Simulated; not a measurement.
# Unfolded bands of ScAg₄

ScAg₄ (space group I4/m, No. 87); a = 6.574 Å and c = 4.069 Å. The primitive cell is 5 times as large as that of a simpler lattice with one atom a cell, if the elements that take turns on its sites are counted as one. The map shows how much of each wave vector k of the small cell the states hold. For this picture levels are drawn 200 meV wide (full width at half height); bright means much weight. Calculated with the LDA functional (a plane-wave cutoff of 420 eV and 10 × 10 × 10 k-points). Zero is the Fermi level. Labels are those of the small cell's zone, taken as ideal and cubic; the true cell departs from that a little, so points that a cubic lattice makes alike can differ here.

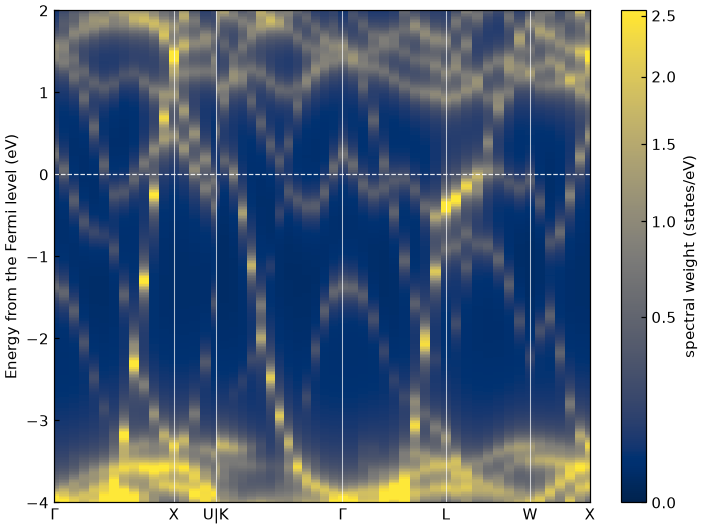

Levels that hold at least 0.8 of a state, those at one energy counted together, carry 5 % of the filled weight down to −4.0 eV, fragments under one half 70 %. Levels that share a state thus hold most of the filled weight in this range. Deeper bands aren't counted, and may be mixed less or more.

At this cell the functional itself gives a pressure of −7 GPa. Spin–orbit coupling is left out.

Measured cost: 8.3 s on 4 threads of AMD EPYC 9R45 (Zen 5), shared host (SCF, states at listed k-points, bands and DOS, LDA, ScAg4, 5 atoms, k-mesh 10×10×10, cutoff 420 eV, dense mesh 14×14×14).
